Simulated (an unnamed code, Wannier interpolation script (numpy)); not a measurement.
## Strain and the Hall conductivities of LiPd

How sensitive is the Hall response of LiPd to the lattice?

Method: LDA, plane waves, spinors with spin–orbit coupling; Wannier interpolation on the unnamed code's states.

## 1. Starting point

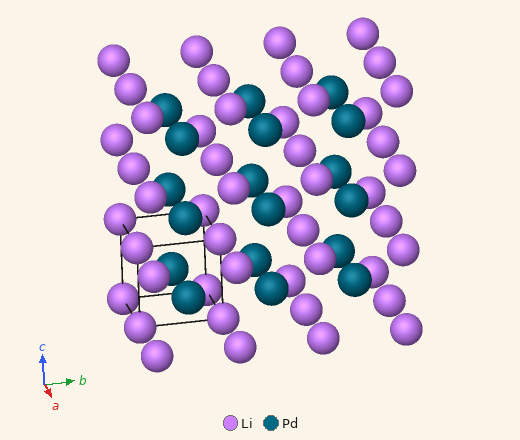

The cell as given, slightly off an axis (lithium purple, palladium blue). 2×3×3 cells are drawn. Some periodic images of atoms are drawn too.

The cell is taken from the Crystallography Open Database. 

## 2. SCF on spinors, the unnamed code

Without spin–orbit coupling the spin Hall conductivity of a non-magnetic crystal vanishes, so the run uses two-component states. It also sets the energy scale for the windows of the Wannier step. A path through the zone is solved too, as a test for the model.

The input, input.yaml:

```yaml
crystal:
  lattice:
    - [2.977, 0.0, 0.0]
    - [0.0, 2.977, 0.0]
    - [0.0, 0.0, 2.977]
  atoms:
    - { symbol: Li, position: [0.0, 0.0, 0.0] }
    - { symbol: Pd, position: [0.5, 0.5, 0.5] }
kpoints:
  mp_grid: { grid: [7, 7, 7] }
  band_path:
    path:
      - [0.0, 0.0, 0.0]
      - [0.0, 0.5, 0.0]
      - [0.5, 0.5, 0.0]
      - [0.0, 0.0, 0.0]
      - [0.5, 0.5, 0.5]
      - [0.0, 0.5, 0.0]
    npoints: 15
scf:
  occupations: { method: fermi_dirac, width: 0.05 }
  n_extra_bands: 17
  max_iter: 120
hamiltonian:
  xc: lda
magnetization:
  noncollinear: true
  spin_orbit: true
output:
  write_bands: true
  eigenvalues: true
checkpoint:
  write: ck
```

Command:

```sh
$ dft run input.yaml --threads 4 --pin off --max-ram 9216MiB --backend cpu --events-out ev --progress --plain --runs-dir out
```

Numbers of over 12 decimals in the logs are rounded to 6 here.

Output:

```text
scf.n_extra_bands = 17 over 21 filled bands (N_el = 21.0): the run solves 38 bands
Engine: dft, x86_64-unknown-linux-gnu
Pseudopotentials: kind: paw_fr
Pseudopotential: Li, paw_fr, valence charge 3, recommended cutoff 420 eV (normal), Li.paw#standard-fr
Pseudopotential: Pd, paw_fr, valence charge 18, recommended cutoff 420 eV (normal), Pd.paw#standard-fr
Functional definition: SPW92
[...]
k-point 0: bands = [... 17 lower, 10.6906, 10.6906, 10.6906, 10.9892, 10.9892, 20.1918, 20.1918, 20.4966, ... 13 higher]
  k-point 1: bands = [... 17 lower, 10.4769, 10.5836, 10.5836, 10.8927, 10.8927, 18.8673, 18.8673, 20.9028, ... 13 higher]
  k-point 2: bands = [... 17 lower, 10.0620, 10.1957, 10.1957, 10.8760, 10.8760, 16.2372, 16.2372, 22.5012, ... 13 higher]
  k-point 19: bands = [... 17 lower, 11.2948, 11.3263, 11.3263, 16.0100, 16.0100, 17.9123, 17.9123, 18.1707, ... 13 higher]
[key lines of the parts left out:]
SCF converged after 8 iterations
Magnetization: |M| = 0.0000 μB,  M = (+0.0000, +0.0000, +0.0000) μB
Free energy (F): -7048.936494 eV
Fermi energy:    11.603542 eV
```

Run time: 2.5 s. Hardware: 4 threads of Intel Xeon 6975P-C (Granite Rapids), shared host; peak memory 0.42 GiB; 6.2 s of CPU time.

Read from the output:

| Item | Value |
| --- | --- |
| Fermi energy | 11.60 eV |

The run, held to time reversal, converged; its Fermi energy lies at 11.60 eV on this program's zero.

## 3. Overlaps and projections

Hall sums need up to millions of k-points, far too many to solve directly. Wannier functions carry the Hamiltonian from a coarse mesh to any point. States in the frozen window are kept exactly on the mesh, and the wide outer window gives the s and p orbitals states to project on.

Trial orbitals: Li 2s, Li 2p, Pd 5s, Pd 5p and Pd 4d (26 spinor functions). The windows are counted from the Fermi energy of the run before: outer to 44.6 eV above it, frozen to 3.0 eV.

input.yaml, the sections that differ from step 2:

```yaml
kpoints:
  mp_grid: { grid: [7, 7, 7] }
checkpoint:
  read: ck
output:
  wannier:
    kmesh: [5, 5, 5]
    projections:
      - { species: Li, l: s, shell: 2 }
      - { species: Li, l: p, shell: 2 }
      - { species: Pd, l: s, shell: 5 }
      - { species: Pd, l: p, shell: 5 }
      - { species: Pd, l: d, shell: 4 }
    seedname: w
    disentanglement: { window: [6.12, 56.16], frozen_window: [6.12, 14.6] }
# crystal, scf, hamiltonian, magnetization: as in step 2
```

Output:

```text
Li: the file doesn't list 2p, so it is added from the neutral free atom; the dataset's partial waves leave at most 2.1e-5 of an orbital's norm unspanned inside its sphere
Pd: the file doesn't list 5s, so it is added from the neutral free atom; the dataset's partial waves leave at most 7.1e-5 of an orbital's norm unspanned inside its sphere
[...]
k-point 0: bands = [... 17 lower, 10.6906, 10.6906, 10.6906, 10.9892, 10.9892, 20.1918, 20.1918, 20.4966, ... 13 higher]
  k-point 1: bands = [... 17 lower, 10.4769, 10.5836, 10.5836, 10.8927, 10.8927, 18.8673, 18.8673, 20.9028, ... 13 higher]
  k-point 2: bands = [... 17 lower, 10.0620, 10.1956, 10.1956, 10.8760, 10.8760, 16.2372, 16.2372, 22.5012, ... 13 higher]
  k-point 19: bands = [... 17 lower, 11.2948, 11.3263, 11.3263, 16.0100, 16.0100, 17.9123, 17.9123, 18.1707, ... 13 higher]
[key lines of the parts left out:]
SCF converged after 2 iterations
Magnetization: |M| = 0.0000 μB,  M = (+0.0000, +0.0000, +0.0000) μB
Free energy (F): -7048.936494 eV
Fermi energy:    11.603538 eV
```

It took 5 s on 4 threads; peak memory 0.66 GiB.

The run warns that some states missed the solver's threshold; the test on the path below shows whether that reached the model.

The run wrote the overlaps, projections and energies for the next step.

## 4. Sums over the zone

The spin Berry curvature peaks sharply where spin–orbit coupling splits states near the Fermi energy, so the sum is repeated on finer meshes, and a temperature smooths the occupation step.

A script picks the subspace from the projections, lowers the spread by a short descent, and takes spin and orbital operators from the orthonormalised projections. Pairs of states closer than 0.02 eV are damped in the spin and orbital sums (the key broadening serves the optics alone). Meshes are rounded to multiples of the Wannier mesh, and the results are averaged over the point group, which imposes its zeros and equalities. The tops of the windows are set anew from the energies on the Wannier mesh. 

The input, berry.in:

```
seed = w
model = projections
fermi_energy = 11.60354
temperature = 300
threads = 4
electrons = 11
meshes = 35 35 35  70 70 70  105 105 105
reduce_mesh = true
outer_window = 6.12 56.12
frozen_window = 6.12 14.60
subspace_iterations = 15
spread_steps = 150
start = atomic
broadening = 0.2
bands_file = bands.tsv
path = 0 0 0  0 0.5 0  0.5 0.5 0  0 0 0  0.5 0.5 0.5  0 0.5 0
check_window = 1.5
```

Command:

```sh
$ python berry.py berry.in
```

Output:

```text
Wannier interpolation of Berry-phase quantities

 bands 72, functions 26, k-points 125 (5 5 5), neighbours 6
 states in the outer window: 54 to 60; frozen: 10 to 14
 subspace: Omega_I = 18.0111 A^2 after 15 iterations; least singular value of the projections 2.76e-02; spread descent 45 steps; share on the trial orbitals 0.9826
 total spread 29.4439 A^2
   n      centre (A)                     spread (A^2)
   1    0.0000    0.0000    0.0000     1.2995
   2    0.0000    0.0000    0.0000     1.2995
   3    0.0000    0.0000    0.0000     1.0762
   4    0.0000    0.0000    0.0000     1.0762
   5    0.0000    0.0000    0.0000     1.0762
   6    0.0000    0.0000    0.0000     1.0762
[...]
sums are averaged over 96 operations of the point group (48 with time reversal)
 Fermi level of the model for 11 electrons at 300 K: 11.5335 eV (-70 meV from the typed one)

 bands on the path within 1.5 eV of the Fermi level: miss against the run's own, r.m.s. 30.3 meV, largest 106 meV (792 levels)
 model ready after 10 s

 anomalous Hall conductivity at the Fermi level (S/cm)
   mesh            T = 0: yz          zx          xy    |  T: yz          zx          xy       seconds   points summed
   35   35   35          0.0         0.0         0.0  |         0.0         0.0         0.0      14.6     42875
   70   70   70          0.0         0.0         0.0  |         0.0         0.0         0.0       5.1     15000
  105  105  105          0.0         0.0         0.0  |         0.0         0.0         0.0      11.2     35750
 mesh 35 35 35: spin Hall z:xy x:yz y:zx     129.2     129.2     129.2; orbital   -1286.7   -1286.7   -1286.7; Nernst   0.000   0.000   0.000
 mesh 70 70 70: spin Hall z:xy x:yz y:zx     128.7     128.7     128.7; orbital   -1287.2   -1287.2   -1287.2; Nernst   0.000   0.000   0.000
 mesh 105 105 105: spin Hall z:xy x:yz y:zx     128.8     128.8     128.8; orbital   -1287.2   -1287.2   -1287.2; Nernst   0.000   0.000   0.000
 largest part removed by the averaging on the shifted mesh 35 35 35 (noise of model and mesh): ahc 0, shc 0, ohc 2

 at the Fermi level, T = 300 K: states below 11.000, density of states 0.776 /eV a cell
[...]
plasma energies xx yy zz (eV):    7.007    7.007    7.007
[...]
spin Hall conductivity ((hbar/e) S/cm); rows current, columns field
   x         0.0        0.0        0.0
             0.0        0.0      128.8
             0.0     -128.8        0.0
   y         0.0        0.0     -128.8
             0.0        0.0        0.0
           128.8        0.0        0.0
   z         0.0      128.8        0.0
          -128.8        0.0        0.0
             0.0        0.0        0.0
 orbital (atom-centred) Hall conductivity ((hbar/e) S/cm); rows current, columns field
   x         0.0        0.0        0.0
             0.0        0.0    -1287.2
             0.0     1287.2        0.0
   y         0.0        0.0     1287.2
             0.0        0.0        0.0
         -1287.2        0.0        0.0
   z         0.0    -1287.2        0.0
          1287.2        0.0        0.0
             0.0        0.0        0.0
[...]
done after 41 s
```

Elapsed: 42 s, on 4 threads; peak memory 0.37 GiB; 2.3 min of CPU time.

Counting electrons on the dense mesh moves the Fermi energy by -70 meV from the typed one; the mesh and smearing of the self-consistent run and the miss of the model all enter. All sums of the script use the moved value.

The model follows the run's bands within 1.5 eV of the Fermi energy to 30 meV r.m.s. and 106 meV at worst, inside the 50 and 400 meV that were set as limits.

On the meshes from coarse to fine the spin Hall component z:xy at 300 K reads 129, 129 and 129 (hbar/e) S/cm. The last step changes it by under 1 %, so at the Fermi energy the sum has settled for this model.

T = 300 K, mesh [105, 105, 105]. The spin Hall conductivity, z:xy = x:yz = y:zx by shift of the Fermi energy, zero at the neutral filling:

```tsv
shift of the Fermi energy (eV)	spin Hall conductivity, z:xy = x:yz = y:zx ((hbar/e) S/cm)
-1.50	675
-1.25	895
-1.00	342
-0.75	303
-0.50	140
-0.25	114
0.00	129
0.25	120
0.50	108
0.75	97.8
1.00	87.8
1.25	54.3
1.50	54.5
```

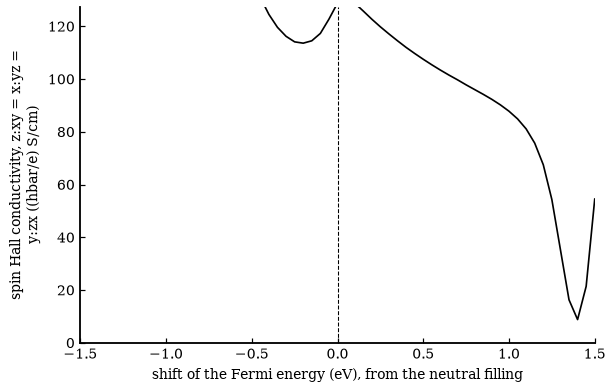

Spin Hall conductivity, z:xy = x:yz = y:zx, plotted against shift of the Fermi energy.

## 5. The state with spin–orbit coupling, the unnamed code

The cell is changed (axial strain +0.080, counted from the unstrained cell), and the chain is run anew.

The cell differs from the one that the last finished run ended in (a 2.977 → 2.865 Å, b 2.977 → 2.865 Å, c 2.977 → 3.215 Å).

input.yaml, the sections that differ from step 3:

```yaml
crystal:
  lattice:
    - [2.86461959, 0.0, 0.0]
    - [0.0, 2.86461959, 0.0]
    - [0.0, 0.0, 3.21516]
  atoms:
    - { symbol: Li, position: [0.0, 0.0, 0.0] }
    - { symbol: Pd, position: [0.5, 0.5, 0.5] }
kpoints:
  mp_grid: { grid: [7, 7, 7] }
  band_path:
    path:
      - [0.0, 0.0, 0.0]
      - [0.0, 0.5, 0.0]
      - [0.5, 0.5, 0.0]
      - [0.0, 0.0, 0.0]
      - [0.0, 0.0, 0.5]
      - [0.0, 0.5, 0.5]
    npoints: 15
output:
  write_bands: true
  eigenvalues: true
checkpoint:
  write: ck
# scf, hamiltonian, magnetization: as in step 3
```

Command:

```sh
$ dft run input.yaml --threads 4 --pin off --max-ram 9216MiB --backend cpu --events-out ev --progress --plain --runs-dir out
```

Output:

```text
[...]
Crystal: 2 atoms, lattice volume = 26.384 Å³
Basis set: ecut = 420 eV, 511 PW (Γ)
Bands: 38, of which v1, the nominal top of the filled ones, is band 21 counted from 1 (20 counted from 0)
Symmetry: 16 space group operations + 16 with time reversal
[...]
k-points: 40 of 343
Projection manifold: j_resolved (fully-relativistic pseudo-atomic orbitals)
[...]
k-point 0: bands = [... 17 lower, 10.6347, 10.7637, 10.7637, 11.1331, 11.1331, 18.2039, 18.2039, 21.5319, ... 13 higher]
  k-point 1: bands = [... 17 lower, 10.5131, 10.6571, 10.6571, 11.1212, 11.1212, 17.0934, 17.0934, 22.0256, ... 13 higher]
  k-point 2: bands = [... 17 lower, 10.2633, 10.4118, 10.4118, 11.1192, 11.1192, 14.9164, 14.9164, 23.3937, ... 13 higher]
  k-point 39: bands = [... 17 lower, 11.1331, 11.5590, 11.5590, 16.0678, 16.0678, 17.9425, 17.9425, 18.2273, ... 13 higher]
[key lines of the parts left out:]
SCF converged after 8 iterations
Magnetization: |M| = 0.0000 μB,  M = (+0.0000, +0.0000, +0.0000) μB
Free energy (F): -7048.941249 eV
Fermi energy:    11.649600 eV
```

Wall time 1.9 s (4 threads); peak memory 0.46 GiB.

Read from the output:

```
Fermi energy : 11.65 eV
```

The run, held to time reversal, converged; its Fermi energy lies at 11.65 eV on this program's zero.

## 6. Overlaps and projections

The Wannier step is made anew for this run.

Trial orbitals: Li 2s, Li 2p, Pd 5s, Pd 5p and Pd 4d (26 spinor functions). The windows are counted from the Fermi energy of the run before: outer to 44.6 eV above it, frozen to 3.0 eV.

input.yaml, the sections that differ from step 5:

```yaml
kpoints:
  mp_grid: { grid: [7, 7, 7] }
checkpoint:
  read: ck
output:
  wannier:
    kmesh: [5, 5, 4]
    projections:
      - { species: Li, l: s, shell: 2 }
      - { species: Li, l: p, shell: 2 }
      - { species: Pd, l: s, shell: 5 }
      - { species: Pd, l: p, shell: 5 }
      - { species: Pd, l: d, shell: 4 }
    seedname: w
    disentanglement: { window: [6.11, 56.21], frozen_window: [6.11, 14.65] }
# crystal, scf, hamiltonian, magnetization: as in step 5
```

Output:

```text
[...]
Crystal: 2 atoms, lattice volume = 26.384 Å³
Basis set: ecut = 420 eV, 511 PW (Γ)
Bands: 38, of which v1, the nominal top of the filled ones, is band 21 counted from 1 (20 counted from 0)
Symmetry: 16 space group operations + 16 with time reversal
[...]
k-points: 40 of 343
Projection manifold: j_resolved (fully-relativistic pseudo-atomic orbitals)
[...]
k-point 0: bands = [... 17 lower, 10.6346, 10.7636, 10.7636, 11.1330, 11.1330, 18.2039, 18.2039, 21.5319, ... 13 higher]
  k-point 1: bands = [... 17 lower, 10.5130, 10.6570, 10.6570, 11.1211, 11.1211, 17.0934, 17.0934, 22.0256, ... 13 higher]
  k-point 2: bands = [... 17 lower, 10.2633, 10.4118, 10.4118, 11.1191, 11.1191, 14.9164, 14.9164, 23.3937, ... 13 higher]
  k-point 39: bands = [... 17 lower, 11.1330, 11.5590, 11.5590, 16.0677, 16.0677, 17.9424, 17.9424, 18.2273, ... 13 higher]
[key lines of the parts left out:]
SCF converged after 2 iterations
Magnetization: |M| = 0.0000 μB,  M = (+0.0000, +0.0000, +0.0000) μB
Free energy (F): -7048.941249 eV
Fermi energy:    11.649593 eV
```

Run time: 5.7 s. Hardware: 4 threads; peak memory 0.6 GiB.

The run wrote the overlaps, projections and energies for the next step.

## 7. Sums over the zone

The script again builds its own model from the overlaps and sums it.

The input, berry.in:

```
seed = w
model = projections
fermi_energy = 11.64960
temperature = 300
threads = 4
electrons = 11
meshes = 30 30 24  60 60 48  90 90 72
reduce_mesh = true
outer_window = 6.11 56.06
frozen_window = 6.11 14.65
subspace_iterations = 15
spread_steps = 150
start = atomic
broadening = 0.2
bands_file = bands.tsv
path = 0 0 0  0 0.5 0  0.5 0.5 0  0 0 0  0 0 0.5  0 0.5 0.5
check_window = 1.5
```

Command:

```sh
$ python berry.py berry.in
```

Output:

```text
Wannier interpolation of Berry-phase quantities

 bands 70, functions 26, k-points 100 (5 5 4), neighbours 6
 states in the outer window: 52 to 58; frozen: 10 to 14
 subspace: Omega_I = 17.8564 A^2 after 15 iterations; least singular value of the projections 1.89e-02; spread descent 47 steps; share on the trial orbitals 0.9803
 total spread 29.1729 A^2
   n      centre (A)                     spread (A^2)
   1    0.0000    0.0000    0.0000     1.2932
   2    0.0000    0.0000    0.0000     1.2932
   3    0.0000    0.0000    0.0000     1.0337
   4    0.0000    0.0000    0.0000     1.0337
   5    0.0000    0.0000    0.0000     1.0537
   6    0.0000    0.0000    0.0000     1.0537
[...]
sums are averaged over 32 operations of the point group (16 with time reversal)
 Fermi level of the model for 11 electrons at 300 K: 11.5976 eV (-52 meV from the typed one)

 bands on the path within 1.5 eV of the Fermi level: miss against the run's own, r.m.s. 45.2 meV, largest 246 meV (824 levels)
 model ready after 7 s

 anomalous Hall conductivity at the Fermi level (S/cm)
   mesh            T = 0: yz          zx          xy    |  T: yz          zx          xy       seconds   points summed
   30   30   24          0.0         0.0         0.0  |         0.0         0.0         0.0       6.4     21600
   60   60   48          0.0         0.0         0.0  |         0.0         0.0         0.0       5.7     19600
   90   90   72          0.0         0.0         0.0  |         0.0         0.0         0.0      16.6     55000
 mesh 30 30 24: spin Hall z:xy x:yz y:zx     127.9     146.7     148.6; orbital   -1217.0    -924.6   -1230.8; Nernst   0.000   0.000   0.000
 mesh 60 60 48: spin Hall z:xy x:yz y:zx     128.0     145.9     147.8; orbital   -1219.2    -941.9   -1232.1; Nernst   0.000   0.000   0.000
 mesh 90 90 72: spin Hall z:xy x:yz y:zx     127.9     145.8     147.7; orbital   -1218.1    -942.6   -1231.5; Nernst   0.000   0.000   0.000
 largest part removed by the averaging on the shifted mesh 30 30 24 (noise of model and mesh): ahc 0, shc 0, ohc 2

 at the Fermi level, T = 300 K: states below 11.000, density of states 0.582 /eV a cell
[...]
plasma energies xx yy zz (eV):    7.629    7.629    6.703
[...]
spin Hall conductivity ((hbar/e) S/cm); rows current, columns field
   x         0.0        0.0        0.0
             0.0        0.0      145.8
             0.0     -147.7        0.0
   y         0.0        0.0     -145.8
             0.0        0.0        0.0
           147.7        0.0        0.0
   z         0.0      127.9        0.0
          -127.9        0.0        0.0
             0.0        0.0        0.0
 orbital (atom-centred) Hall conductivity ((hbar/e) S/cm); rows current, columns field
   x         0.0        0.0        0.0
             0.0        0.0     -942.6
             0.0     1231.5        0.0
   y         0.0        0.0      942.6
             0.0        0.0        0.0
         -1231.5        0.0        0.0
   z         0.0    -1218.1        0.0
          1218.1        0.0        0.0
             0.0        0.0        0.0
[...]
done after 36 s
```

The job ended after 36 s (4 threads; peak memory 0.29 GiB).

Counting electrons on the dense mesh moves the Fermi energy by -52 meV from the typed one; the mesh and smearing of the self-consistent run and the miss of the model all enter. All sums of the script use the moved value.

The model follows the run's bands within 1.5 eV of the Fermi energy to 45 meV r.m.s. and 246 meV at worst, inside the 50 and 400 meV that were set as limits.

On the meshes from coarse to fine the spin Hall component z:xy at 300 K reads 128, 128 and 128 (hbar/e) S/cm. The last step changes it by under 1 %, so at the Fermi energy the sum has settled for this model.

## 8. SCF on spinors, the unnamed code

The cell is changed (volume strain -0.060, counted from the unstrained cell), and the chain is run anew.

The cell differs from the one that the last finished run ended in (a 2.865 → 2.916 Å, b 2.865 → 2.916 Å, c 3.215 → 2.916 Å).

input.yaml, the sections that differ from step 6:

```yaml
crystal:
  lattice:
    - [2.91622785, 0.0, 0.0]
    - [0.0, 2.91622785, 0.0]
    - [0.0, 0.0, 2.91622785]
  atoms:
    - { symbol: Li, position: [0.0, 0.0, 0.0] }
    - { symbol: Pd, position: [0.5, 0.5, 0.5] }
kpoints:
  mp_grid: { grid: [7, 7, 7] }
  band_path:
    path:
      - [0.0, 0.0, 0.0]
      - [0.0, 0.5, 0.0]
      - [0.5, 0.5, 0.0]
      - [0.0, 0.0, 0.0]
      - [0.5, 0.5, 0.5]
      - [0.0, 0.5, 0.0]
    npoints: 15
output:
  write_bands: true
  eigenvalues: true
checkpoint:
  write: ck
# scf, hamiltonian, magnetization: as in step 6
```

Command:

```sh
$ dft run input.yaml --threads 4 --pin off --max-ram 9216MiB --backend cpu --events-out ev --progress --plain --runs-dir out
```

Output:

```text
[...]
Crystal: 2 atoms, lattice volume = 24.801 Å³
Basis set: ecut = 420 eV, 461 PW (Γ)
Bands: 38, of which v1, the nominal top of the filled ones, is band 21 counted from 1 (20 counted from 0)
Symmetry: 48 space group operations + 48 with time reversal
[...]
k-points: 20 of 343
Projection manifold: j_resolved (fully-relativistic pseudo-atomic orbitals)
[...]
k-point 0: bands = [... 17 lower, 11.7050, 11.7050, 11.7050, 12.0086, 12.0086, 21.4693, 21.4693, 21.7871, ... 13 higher]
  k-point 1: bands = [... 17 lower, 11.4654, 11.5801, 11.5801, 11.9058, 11.9058, 20.1519, 20.1519, 22.2253, ... 13 higher]
  k-point 2: bands = [... 17 lower, 10.9999, 11.1397, 11.1397, 11.8964, 11.8964, 17.4918, 17.4918, 23.9169, ... 13 higher]
  k-point 19: bands = [... 17 lower, 12.3587, 12.3927, 12.3927, 17.2359, 17.2359, 19.2107, 19.2107, 19.4862, ... 13 higher]
[key lines of the parts left out:]
SCF converged after 8 iterations
Magnetization: |M| = 0.0000 μB,  M = (+0.0000, +0.0000, +0.0000) μB
Free energy (F): -7048.979013 eV
Fermi energy:    12.640643 eV
```

Run time: 2 s. Hardware: 4 threads; peak memory 0.37 GiB.

This step gave:

- Fermi energy: 12.64 eV

The run, held to time reversal, converged; its Fermi energy lies at 12.64 eV on this program's zero.

[end of part 1 of 2]

[Logs and program files are shortened in this print: banners, set-up blocks, solver, clock and traceback lines can be left out without a mark of their own.]

[Logs are printed without paths, hosts, clocks, repeated set-up lines and the standing remarks that a program may print on its own settings, such as how far it seeks lower states.]

[Hosts, paths, dates, database ids (printed as entryN), source tags and the programs' standing remarks are cut or masked in the printed files.]

[Where a cell is said to come from a database of computed structures, the database is the Materials Project.]

[Lattice constants of own cells that a recipe calls measured were typed without a cited source.]
